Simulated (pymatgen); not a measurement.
# Site occupancy in a powder pattern: N for As in LaPd₂As₂

LaPd₂As₂, tetragonal, space group I4/mmm (No. 139); a = 4.330 Å and c = 10.443 Å (computed by DFT). Kinematic patterns for neutrons of 1.5402 Å, with 50 % of the As atoms replaced at random by N. Each pattern is scaled to its strongest line.

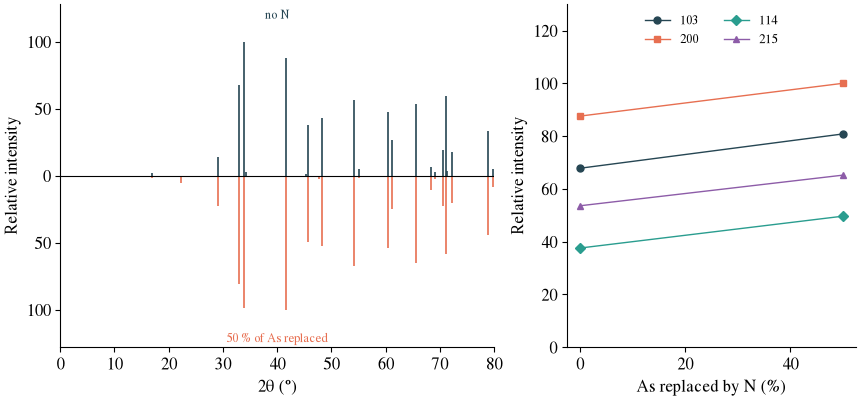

(103) at 32.98° changes most, from 68 % of the strongest line to 81 %. For neutrons As has a scattering length of 6.6 fm and N one of 9.4 fm, so the site's average goes to 8.0 fm. The cell was kept fixed, so the lines stay where they are; in a real solid solution the lattice constants would change too and shift them. Whether LaPd₂As₂ takes this structure at room conditions isn't tested here.

Wall times of the underlying runs (pymatgen, neutron powder pattern, LaAs2Pd2): 2 runs, 1.5 s each, on 1 thread of Arm Neoverse V1, shared host.
